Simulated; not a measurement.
# Preparing Li5SbO5 (C2/m) as a host crystal, part 2 of 3

Before any defect goes in: Li5SbO5 (C2/m) at rest, and how it screens a charge.

Plane-wave PAW DFT, PBEsol; relaxation of the host's cell and atoms (the session's first sound run).

So far: The starting structure; Host cell relaxation.

## (3) Dielectric tensors of the host

The response to a uniform electric field gives the electronic dielectric tensor.

This step: plane-wave PAW DFPT, PBEsol; dielectric tensors, Born charges and zone-centre modes of the host.

The input, eps/input.yaml:

```yaml
crystal:
  lattice:
    - [4.8362604895, -2.0142881535, -0.0021349957]
    - [4.8362604895, 2.0142881535, -0.0021349957]
    - [-1.8809254674, 0.0, 5.4868251576]
  atoms:
    - { symbol: Li, position: [0.2883233279, 0.2883233279, 0.6570925867] }
    - { symbol: Li, position: [0.0, 0.0, 0.5] }
    - { symbol: Li, position: [0.6885477017, 0.6885477017, 0.8600278194] }
    - { symbol: Li, position: [0.3114522983, 0.3114522983, 0.1399721806] }
    - { symbol: Li, position: [0.7116766721, 0.7116766721, 0.3429074133] }
    - { symbol: Sb, position: [0.0, 0.0, 0.0] }
    - { symbol: O, position: [0.1450267861, 0.1450267861, 0.8257621727] }
    - { symbol: O, position: [0.5, 0.5, 0.0] }
    - { symbol: O, position: [0.8420894312, 0.8420894312, 0.6814615121] }
    - { symbol: O, position: [0.1579105688, 0.1579105688, 0.3185384879] }
    - { symbol: O, position: [0.8549732139, 0.8549732139, 0.1742378273] }
basis:
  ecutwfc: 420
hamiltonian:
  xc: pbesol
kpoints:
  mp_grid: { grid: [7, 7, 5] }
scf:
  occupations: { method: fixed }
  max_iter: 100
phonons:
  method: dfpt
  dielectric: true
  rigid_motions: translations
```

The run is started by

```
$ dft run input.yaml --threads 8 --pin off --max-ram 17899MiB --backend cpu --events-out ev --progress --plain --runs-dir out
```

Numbers of over 12 decimals in the logs are rounded to 6 here.

Log:

```text
[...]
Crystal: 11 atoms, lattice volume = 106.885 Å³
Basis set: ecut = 420 eV, 2093 PW (Γ), exchange–correlation on 72×72×80 points (8 copies of the dense FFT grid, shifted against one another)
Bands: 41, of which v1, the nominal top of the filled ones, is band 30 counted from 1 (29 counted from 0)
Symmetry: 4 space group operations
k-points: 123 of 245 (irreducible under 1 space group operation, time reversal used)
[...]
SCF iter   1: F=—  HF=-10235.663927 eV  |F-HF|=—  |Δ(HF+E_count)|=         —  Δρ=1.30e-2  dr2=1.42e-1  ethr=1.77e-3  ⟨swp⟩=4.5  Hψ=18997  notcnv=0  defer=1100
[...]
SCF iter  11: F=-10235.620710 eV  HF=-10235.620710 eV  |F-HF|=1.64e-11  |Δ(HF+E_count)|=  5.98e-10  Δρ=2.38e-7  dr2=5.64e-11  ethr=1.00e-12  ⟨swp⟩=15.7  Hψ=34694  notcnv=0
SCF 1 converged in 11 iterations: F = -10235.620710 eV  dr2 = 5.64e-11
[...]
NSCF: frozen V_eff on 10 k-points
DFPT response loops at Γ: preconditioner auto → Resta (q_TF=auto, 2.478 Å⁻¹)  ε∞=4.4 (no band partly filled); β = 1.00, the filter's whole step (`scf.mixing.beta` (0.50) is not read by the response loops at its default; [...]
── the response to a field inside a basis, on 8×8×6 k-points: an SCF that follows is theirs, and a resumed run solves both again ──
Bands: 31, of which v1, the nominal top of the filled ones, is band 30 counted from 1 (29 counted from 0)
k-points: 108 of 384
[...]
Eigensolver: Dense (108 Hₖ)
SCF iter   1: F=—  HF=-10235.570709 eV  |F-HF|=—  |Δ(HF+E_count)|=         —  Δρ=3.80e-4  dr2=3.90e-5  ethr=1.00e-1
[...]
SCF iter   4: F=-10235.570716 eV  HF=-10235.570716 eV  |F-HF|=3.51e-8  |Δ(HF+E_count)|=   7.94e-7  Δρ=9.88e-6  dr2=9.56e-8  ethr=3.42e-9
SCF 1 converged in 4 iterations: F = -10235.570716 eV  dr2 = 9.56e-8
[...]
SCF converged after 11 iterations
Free energy (F): -10235.620710 eV
[...]
Internal energy: -10235.620710 eV  (E = F + TS)
E sigma→0 (E₀):  -10235.620710 eV
Fermi energy:    4.998451 eV
[...]
--- Band table (eV; the first three rows and the last of 123) ---
[...]
[... further k-points left out ...]
--- Phonons (Γ-DFPT): 21 representative perturbations + reference, on 123 of 245 k-points (Σ response iterations 74) ---
  k mesh reduced under 1 symmetry operation, with k and −k counted as one. Each operation leaves every solved perturbation unchanged. A smaller set is not considered because the run solves the response to a homogeneous field
  ASR residual: 2.091e-4 → 0.000e0 eV/Å²; symmetrization residual: 7.451e-6 eV/Å²
  ASR residual per site (eV/Å²): 3.59e-5 3.48e-5 2.85e-5 2.85e-5 3.59e-5 4.51e-5 1.99e-4 1.46e-4 2.09e-4 2.09e-4 1.99e-4
  Γ frequencies (cm⁻¹): 0.00 0.00 0.00 169.97 206.11 223.87 231.76 238.82 274.92 288.94 303.18 306.79 313.81 324.06 328.51 339.31 346.11 376.61 381.92 384.00 408.15 431.70 452.70 466.07 468.80 479.18 483.10 547.55 556.48 592.70 638.39 667.52 674.69
  ε∞ (high-frequency dielectric tensor):
        3.279955     0.000000     0.007629
        0.000000     3.414964     0.000000
        0.007629     0.000000     3.241551
  ε⁰ (static dielectric tensor: ions relaxed, cell fixed):
       14.058762     0.000000     0.711087
        0.000000    11.714851     0.000000
        0.711087     0.000000    10.298452
  ε⁰ − ε∞ (ionic part):
       10.778807     0.000000     0.703457
        0.000000     8.299887     0.000000
        0.703457     0.000000     7.056901
  softest optical mode at Γ: 169.97 cm⁻¹; the repairs (sum rule, projections) moved no ω² at Γ by more than (3.65 cm⁻¹)²
  Born effective charges Z* (e; rows j = field, columns β = displacement):
    site 0:
         1.01751    0.00000    0.06704
         0.00000    1.00851    0.00000
         0.07233    0.00000    1.23114
    site 1:
         0.99982   -0.00000   -0.16936
        -0.00000    0.66509    0.00000
        -0.13134    0.00000    1.36525
    site 2:
         1.14834    0.00000   -0.01018
         0.00000    1.06602    0.00000
        -0.05421    0.00000    0.73733
    site 3:
         1.14834    0.00000   -0.01018
         0.00000    1.06602    0.00000
        -0.05421    0.00000    0.73733
    site 4:
         1.01751    0.00000    0.06704
         0.00000    1.00851    0.00000
         0.07233    0.00000    1.23114
    site 5:
         4.12064    0.00000    0.14782
         0.00000    5.36456    0.00000
         0.11687    0.00000    3.73308
    site 6:
        -2.22124    0.00000    0.30090
         0.00000   -1.58917   -0.00000
         0.30789   -0.00000   -1.65752
    site 7:
        -1.50955   -0.00000   -0.10471
        -0.00000   -3.78971   -0.00000
        -0.07741   -0.00000   -1.14512
    site 8:
        -1.75007   -0.00000   -0.29464
        -0.00000   -1.60532   -0.00000
        -0.28007   -0.00000   -2.28755
    site 9:
        -1.75007   -0.00000   -0.29464
        -0.00000   -1.60532   -0.00000
        -0.28007   -0.00000   -2.28755
    site 10:
        -2.22124    0.00000    0.30090
[...]
Z* charge neutrality: 6.509e-3 e pre-enforcement
  solved inside a basis spanned on kpoints, on 8×8×6 k-points, its susceptibility summed on 12×12×8: ε∞ is read to err by 1.1e-2, Z* by 1.8e-2 e (field_mesh: kpoints solves on kpoints); Z* is corrected for what the basis lacks
  optical modes at Γ without the LO–TO term, one row a degenerate level:
      ω (cm⁻¹)  modes    IR ((D/Å)²/amu)
[...]
optical modes at Γ + LO–TO along q̂ = [1.0000, 0.0000, 0.0000]:
      ω (cm⁻¹)  modes    IR ((D/Å)²/amu)
[...]
optical modes at Γ + LO–TO along q̂ = [0.0000, 1.0000, 0.0000]:
      ω (cm⁻¹)  modes    IR ((D/Å)²/amu)
[...]
optical modes at Γ + LO–TO along q̂ = [0.0000, 0.0000, 1.0000]:
      ω (cm⁻¹)  modes    IR ((D/Å)²/amu)
[...]
431.70      1             0.0000
        463.26      1             1.3124
        466.07      1             0.0000
        476.41      1             0.2207
        483.10      1             0.0000
        498.87      1             6.3266
        556.48      1             0.0000
        558.56      1             2.0790
        634.72      1            12.9589
        667.52      1            15.3981
        674.69      1             0.0000
        750.86      1            42.6824
```

It took 3.4 min on 8 threads of Arm Neoverse V2, shared host; peak memory 2.5 GiB; 25 min of CPU time.

Electronic dielectric tensor:

```
3.28 0.00 0.01
0.00 3.42 0.00
0.01 0.00 3.24
```

Static dielectric tensor:

```
14.06  0.00  0.71
 0.00 11.71  0.00
 0.71  0.00 10.30
```

The principal values of the electronic dielectric tensor are 3.24, 3.28 and 3.41. The principal values of the static dielectric tensor are 10.17, 11.71 and 14.19.

## (4) Defect free supercell relaxed in its symmetry

This step: plane-wave PAW DFT, PBEsol; relaxation of the defect-free supercell in its symmetry.

System of this step: Li5SbO5 (C2/m). The cell holds 44 atoms: 20 Li, 4 Sb and 20 O. Cell: a = 7.062 Å, b = 9.527 Å, c = 10.478 Å, α = 41.0°, β = 91.5°, γ = 76.7°.

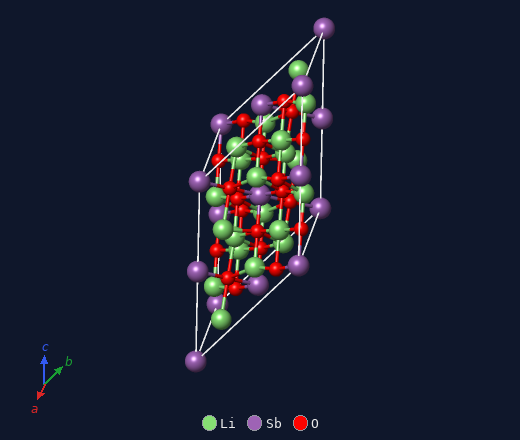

The cell of this step (lithium green, antimony purple, oxygen red). Bonds to atoms that aren't drawn are left out. Some periodic images of atoms are drawn too.

The input, pristine.symmetric/input.yaml:

```yaml
crystal:
  lattice:
    - [-1.8809254674, 4.028576307, 5.4868251576]
    - [7.7915955116, 0.0, 5.4825551662]
    - [9.672520979, 4.028576307, -0.0042699914]
  atoms:
    - { symbol: Li, position: [0.1843846294, 0.4727079573, 0.3156153706] }
    - { symbol: Li, position: [0.1843846294, 0.4727079573, 0.8156153706] }
    - { symbol: Li, position: [0.6843846294, 0.9727079573, 0.3156153706] }
    - { symbol: Li, position: [0.6843846294, 0.9727079573, 0.8156153706] }
    - { symbol: Li, position: [0.25, 0.25, 0.25] }
    - { symbol: Li, position: [0.25, 0.25, 0.75] }
    - { symbol: Li, position: [0.75, 0.75, 0.25] }
    - { symbol: Li, position: [0.75, 0.75, 0.75] }
    - { symbol: Li, position: [0.0857400589, 0.7742877606, 0.4142599411] }
    - { symbol: Li, position: [0.0857400589, 0.7742877606, 0.9142599411] }
    - { symbol: Li, position: [0.5857400589, 0.2742877606, 0.4142599411] }
    - { symbol: Li, position: [0.5857400589, 0.2742877606, 0.9142599411] }
    - { symbol: Li, position: [0.4142599411, 0.7257122394, 0.0857400589] }
    - { symbol: Li, position: [0.4142599411, 0.7257122394, 0.5857400589] }
    - { symbol: Li, position: [0.9142599411, 0.2257122394, 0.0857400589] }
    - { symbol: Li, position: [0.9142599411, 0.2257122394, 0.5857400589] }
    - { symbol: Li, position: [0.3156153706, 0.0272920427, 0.1843846294] }
    - { symbol: Li, position: [0.3156153706, 0.0272920427, 0.6843846294] }
    - { symbol: Li, position: [0.8156153706, 0.5272920427, 0.1843846294] }
    - { symbol: Li, position: [0.8156153706, 0.5272920427, 0.6843846294] }
    - { symbol: Sb, position: [0.0, 0.0, 0.0] }
    - { symbol: Sb, position: [0.0, 0.0, 0.5] }
    - { symbol: Sb, position: [0.5, 0.5, 0.0] }
    - { symbol: Sb, position: [0.5, 0.5, 0.5] }
    - { symbol: O, position: [0.3403676933, 0.4853944794, 0.1596323067] }
    - { symbol: O, position: [0.3403676933, 0.4853944794, 0.6596323067] }
    - { symbol: O, position: [0.8403676933, 0.9853944794, 0.1596323067] }
    - { symbol: O, position: [0.8403676933, 0.9853944794, 0.6596323067] }
    - { symbol: O, position: [0.25, 0.75, 0.25] }
    - { symbol: O, position: [0.25, 0.75, 0.75] }
    - { symbol: O, position: [0.75, 0.25, 0.25] }
    - { symbol: O, position: [0.75, 0.25, 0.75] }
    - { symbol: O, position: [0.4196860404, 0.2617754716, 0.0803139596] }
    - { symbol: O, position: [0.4196860404, 0.2617754716, 0.5803139596] }
    - { symbol: O, position: [0.9196860404, 0.7617754716, 0.0803139596] }
    - { symbol: O, position: [0.9196860404, 0.7617754716, 0.5803139596] }
    - { symbol: O, position: [0.0803139596, 0.2382245284, 0.4196860404] }
    - { symbol: O, position: [0.0803139596, 0.2382245284, 0.9196860404] }
    - { symbol: O, position: [0.5803139596, 0.7382245284, 0.4196860404] }
    - { symbol: O, position: [0.5803139596, 0.7382245284, 0.9196860404] }
    - { symbol: O, position: [0.1596323067, 0.0146055206, 0.3403676933] }
    - { symbol: O, position: [0.1596323067, 0.0146055206, 0.8403676933] }
    - { symbol: O, position: [0.6596323067, 0.5146055206, 0.3403676933] }
    - { symbol: O, position: [0.6596323067, 0.5146055206, 0.8403676933] }
basis:
  ecutwfc: 420
  xc_grid: 2
hamiltonian:
  xc: pbesol
kpoints:
  mp_grid: { grid: [1, 1, 1] }
scf:
  occupations: { method: fermi_dirac, width: 0.01 }
  max_iter: 100
  lower_state_search: "off"
output:
  forces: true
relax:
  f_tol: 0.015
  max_steps: 60
  escape_saddle: false
checkpoint:
  write: "../pristine.symmetric.run"
  compress: false
  write_wavefunctions: false
  write_every: 100000
```

Log:

```text
[...]
Crystal: 44 atoms, lattice volume = 427.540 Å³
Basis set: ecut = 420 eV, 8367 PW (Γ), exchange–correlation on 96×128×144 points (8 copies of the dense FFT grid, shifted against one another)
Bands: 164, of which v1, the nominal top of the filled ones, is band 120 counted from 1 (119 counted from 0)
Symmetry: 16 space group operations
[...]
k-points: 1
[...]
SCF iter   1: F=—  HF=-40942.372116 eV  |F-HF|=—  |Δ(HF+E_count)|=         —  Δρ=1.24e-2  dr2=4.98e-1  ethr=1.77e-3  ⟨swp⟩=5.0  Hψ=652  notcnv=0  defer=26
[...]
SCF iter   6: F=-40942.219839 eV  HF=-40942.219833 eV  |F-HF|=5.50e-6  |Δ(HF+E_count)|=   5.70e-5  Δρ=3.01e-5  dr2=4.86e-6  ethr=2.34e-9  ⟨swp⟩=4.0  Hψ=488  notcnv=0
SCF 1 converged in 6 iterations: F = -40942.219839 eV  dr2 = 4.86e-6
[...]
relax step   1: F+E_penalty+E_count = -40942.21983857 eV  Δ(F+E_penalty+E_count) = +0.000e0 eV  max|allowed force component| = 7.010e-2 eV/Å  Δτ_max = 0.0000 Å  (6 SCF iters, dr2 threshold 5.63e-6 eV, accepted)
[...]
relax step   2: F+E_penalty+E_count = -40942.22384023 eV  Δ(F+E_penalty+E_count) = -4.002e-3 eV  max|allowed force component| = 5.276e-2 eV/Å  Δτ_max = 0.0055 Å  (6 SCF iters, dr2 threshold 3.07e-7 eV, accepted)
SCF iter   1: F=—  HF=-40942.229451 eV  |F-HF|=—  |Δ(HF+E_count)|=         —  Δρ=1.27e-3  dr2=7.38e-3  ethr=2.75e-5  ⟨swp⟩=5.0  Hψ=340  notcnv=0  defer=38
[...]
SCF iter   8: F=-40942.228469 eV  HF=-40942.228469 eV  |F-HF|=4.23e-9  |Δ(HF+E_count)|=   3.38e-9  Δρ=1.72e-6  dr2=1.13e-8  ethr=4.17e-11  ⟨swp⟩=4.0  Hψ=417  notcnv=0
SCF 3 converged in 8 iterations: F = -40942.228469 eV  dr2 = 1.13e-8
relax step   3: F+E_penalty+E_count = -40942.22846930 eV  Δ(F+E_penalty+E_count) = -4.629e-3 eV  max|allowed force component| = 1.436e-2 eV/Å  Δτ_max = 0.0192 Å  (8 SCF iters, accepted)
SCF converged after 8 iterations
Free energy (F): -40942.228469 eV
[...]
Internal energy: -40942.228469 eV  (E = F + TS)
E sigma→0 (E₀):  -40942.228469 eV
Fermi energy:    6.582530 eV
[...]
--- Forces (eV/Å), atoms counted from 1 ---
  atom   1  Li     0.00449226    -0.00000000     0.00545408
  atom   2  Li     0.00449226    -0.00000000     0.00545408
  atom   3  Li     0.00449226    -0.00000000     0.00545408
  atom   4  Li     0.00449226    -0.00000000     0.00545408
  atom   5  Li     0.00000000     0.00000000    -0.00000000
  atom   6  Li     0.00000000    -0.00000000     0.00000000
  atom   7  Li     0.00000000    -0.00000000     0.00000000
  atom   8  Li     0.00000000    -0.00000000     0.00000000
  atom   9  Li    -0.00363869    -0.00000000     0.00297113
  atom  10  Li    -0.00363869    -0.00000000     0.00297113
  atom  11  Li    -0.00363869    -0.00000000     0.00297113
  atom  12  Li    -0.00363869    -0.00000000     0.00297113
  atom  13  Li     0.00363869     0.00000000    -0.00297113
  atom  14  Li     0.00363869     0.00000000    -0.00297113
  atom  15  Li     0.00363869     0.00000000    -0.00297113
  atom  16  Li     0.00363869     0.00000000    -0.00297113
  atom  17  Li    -0.00449226     0.00000000    -0.00545408
  atom  18  Li    -0.00449226     0.00000000    -0.00545408
  atom  19  Li    -0.00449226     0.00000000    -0.00545408
  atom  20  Li    -0.00449226     0.00000000    -0.00545408
  atom  21  Sb     0.00000000    -0.00000000    -0.00000000
  atom  22  Sb     0.00000000    -0.00000000    -0.00000000
  atom  23  Sb     0.00000000     0.00000000    -0.00000000
  atom  24  Sb     0.00000000    -0.00000000    -0.00000000
  atom  25  O      0.01435657    -0.00000000     0.00974441
  atom  26  O      0.01435657    -0.00000000     0.00974441
  atom  27  O      0.01435657    -0.00000000     0.00974441
  atom  28  O      0.01435657    -0.00000000     0.00974441
  atom  29  O      0.00000000     0.00000000     0.00000000
  atom  30  O      0.00000000     0.00000000     0.00000000
  atom  31  O      0.00000000    -0.00000000     0.00000000
  atom  32  O      0.00000000     0.00000000     0.00000000
  atom  33  O     -0.00584590    -0.00000000     0.01169123
  atom  34  O     -0.00584590    -0.00000000     0.01169123
  atom  35  O     -0.00584590    -0.00000000     0.01169123
  atom  36  O     -0.00584590    -0.00000000     0.01169123
  atom  37  O      0.00584590     0.00000000    -0.01169123
  atom  38  O      0.00584590     0.00000000    -0.01169123
  atom  39  O      0.00584590     0.00000000    -0.01169123
  atom  40  O      0.00584590     0.00000000    -0.01169123
  atom  41  O     -0.01435657     0.00000000    -0.00974441
  atom  42  O     -0.01435657     0.00000000    -0.00974441
  atom  43  O     -0.01435657     0.00000000    -0.00974441
  atom  44  O     -0.01435657     0.00000000    -0.00974441
  max |Σ_I F_I| component: 1.04e-17 eV/Å
--- Relaxed structure (3 steps of the walk, 3 accepted, 0 SCFs on fresh bases) ---
  F+E_penalty+E_count = -40942.22846930 eV   max|allowed force component| = 1.436e-2 eV/Å
  atoms:
    - { symbol: Li, position: [0.184788, 0.470445, 0.315212] }
    - { symbol: Li, position: [0.184788, 0.470445, 0.815212] }
    - { symbol: Li, position: [0.684788, 0.970445, 0.315212] }
    - { symbol: Li, position: [0.684788, 0.970445, 0.815212] }
    - { symbol: Li, position: [0.250000, 0.25, 0.250000] }
    - { symbol: Li, position: [0.25, 0.25, 0.75] }
    - { symbol: Li, position: [0.750000, 0.75, 0.25] }
    - { symbol: Li, position: [0.750000, 0.75, 0.750000] }
    - { symbol: Li, position: [0.085921, 0.774922, 0.414079] }
    - { symbol: Li, position: [0.085921, 0.774922, 0.914079] }
    - { symbol: Li, position: [0.585921, 0.274922, 0.414079] }
    - { symbol: Li, position: [0.585921, 0.274922, 0.914079] }
    - { symbol: Li, position: [0.414079, 0.725078, 0.085921] }
    - { symbol: Li, position: [0.414079, 0.725078, 0.585921] }
    - { symbol: Li, position: [0.914079, 0.225078, 0.085921] }
    - { symbol: Li, position: [0.914079, 0.225078, 0.585921] }
    - { symbol: Li, position: [0.315212, 0.029555, 0.184788] }
    - { symbol: Li, position: [0.315212, 0.029555, 0.684788] }
    - { symbol: Li, position: [0.815212, 0.529555, 0.184788] }
    - { symbol: Li, position: [0.815212, 0.529555, 0.684788] }
    - { symbol: Sb, position: [0, 0, 0] }
    - { symbol: Sb, position: [1.0381235801548705e-17, 4.9060148304969076e-17, 0.500000] }
    - { symbol: Sb, position: [0.500000, 0.5, 5.551115123125783e-17] }
    - { symbol: Sb, position: [0.500000, 0.5, 0.500000] }
    - { symbol: O, position: [0.340331, 0.485245, 0.159669] }
    - { symbol: O, position: [0.340331, 0.485245, 0.659669] }
    - { symbol: O, position: [0.840331, 0.985245, 0.159669] }
    - { symbol: O, position: [0.840331, 0.985245, 0.659669] }
    - { symbol: O, position: [0.250000, 0.750000, 0.25] }
    - { symbol: O, position: [0.250000, 0.75, 0.750000] }
    - { symbol: O, position: [0.750000, 0.25, 0.250000] }
    - { symbol: O, position: [0.75, 0.250000, 0.75] }
    - { symbol: O, position: [0.420082, 0.261459, 0.079918] }
    - { symbol: O, position: [0.420082, 0.261459, 0.579918] }
    - { symbol: O, position: [0.920082, 0.761459, 0.079918] }
    - { symbol: O, position: [0.920082, 0.761459, 0.579918] }
    - { symbol: O, position: [0.079918, 0.238541, 0.420082] }
    - { symbol: O, position: [0.079918, 0.238541, 0.920082] }
    - { symbol: O, position: [0.579918, 0.738541, 0.420082] }
    - { symbol: O, position: [0.579918, 0.738541, 0.920082] }
    - { symbol: O, position: [0.159669, 0.014755, 0.340331] }
    - { symbol: O, position: [0.159669, 0.014755, 0.840331] }
    - { symbol: O, position: [0.659669, 0.514755, 0.340331] }
    - { symbol: O, position: [0.659669, 0.514755, 0.840331] }
```

It took 2.3 s on 8 threads; peak memory 0.62 GiB; 14 s of CPU time.

The steps of the relaxation:

| step | energy less that of the first step (eV) | largest force component (eV/Å) |
| --- | --- | --- |
| 1 | 0.0000 | 0.0701 |
| 2 | -0.0040 | 0.0528 |
| 3 | -0.0086 | 0.0144 |

Forces are held to the 16 operations that the run works with; a distortion that breaks them can't arise in this run.

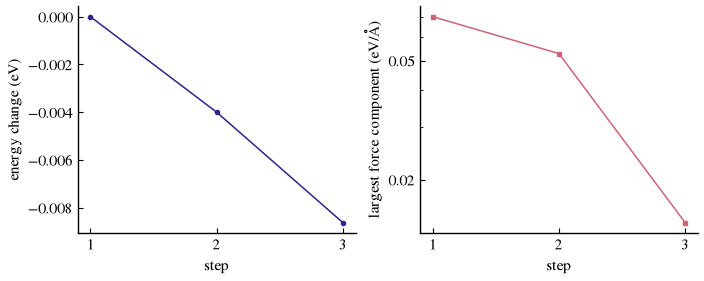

Energy and largest force along the relaxation.

The atoms that moved most (Å):

| atom | dx | dy | dz | length |
| --- | --- | --- | --- | --- |
| Li19 | 0.022 | 0.000 | 0.010 | 0.025 |
| Li1 | -0.022 | 0.000 | -0.010 | 0.025 |
| Li18 | 0.022 | 0.000 | 0.010 | 0.025 |
| Li17 | 0.022 | 0.000 | 0.010 | 0.025 |
| Li2 | -0.022 | 0.000 | -0.010 | 0.025 |
| Li20 | 0.022 | 0.000 | 0.010 | 0.025 |
| Li4 | -0.022 | 0.000 | -0.010 | 0.025 |
| Li3 | -0.022 | 0.000 | -0.010 | 0.025 |

(Continued in part 3 of 3.)

[Logs are printed without paths, hosts, clocks, repeated set-up lines and the standing remarks that a program may print on its own settings, such as how far it seeks lower states.]

[Hosts, paths, dates, database ids (printed as entryN), source tags and the programs' standing remarks are cut or masked in the printed files.]

[Runs of the host that timed out are not shown.]

[For some hosts the program warned that the k-mesh of the response run may be too coarse for force constants and the static dielectric constant; such warnings are not always shown.]
